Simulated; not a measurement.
# Vibrational spectrum of crystalline TaC

TaC (space group Fm3̄m, No. 225), with a = 4.462 Å. Frequencies computed with r²SCAN by density-functional perturbation theory on 4 × 4 × 4 wavevectors, at the computed lattice constants. Acoustic and optical branches have colours of their own. The density of states beside it is slightly smoothed.

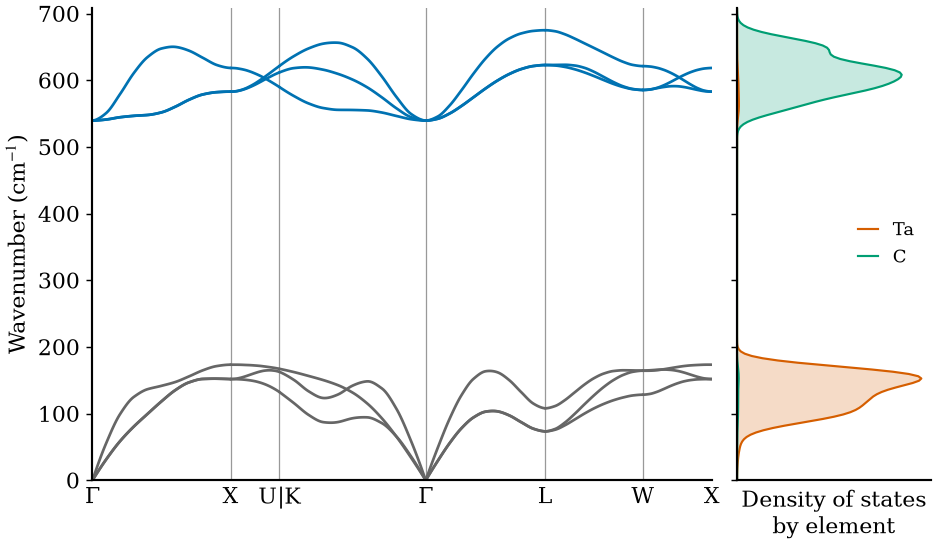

The primitive cell holds two atoms, which makes six branches: three acoustic ones and three optical ones. The top of the dispersion is 675 cm⁻¹, reached at L. Between 173 and 540 cm⁻¹ there are no modes; this gap parts the acoustic from the optical branches. Under the gap Ta carries nearly 100 % of the kinetic energy, over it C carries nearly 100 %. Along Γ–X, for example, the two lowest branches coincide: they are the transverse acoustic pair, which reaches 152 cm⁻¹ at X.

Run time: 68 min on 4 threads of Arm Neoverse N1, shared host (DFPT phonons, r2SCAN, TaC, 2 atoms, k-mesh 20×20×20, cutoff 500 eV, q-mesh 4×4×4).
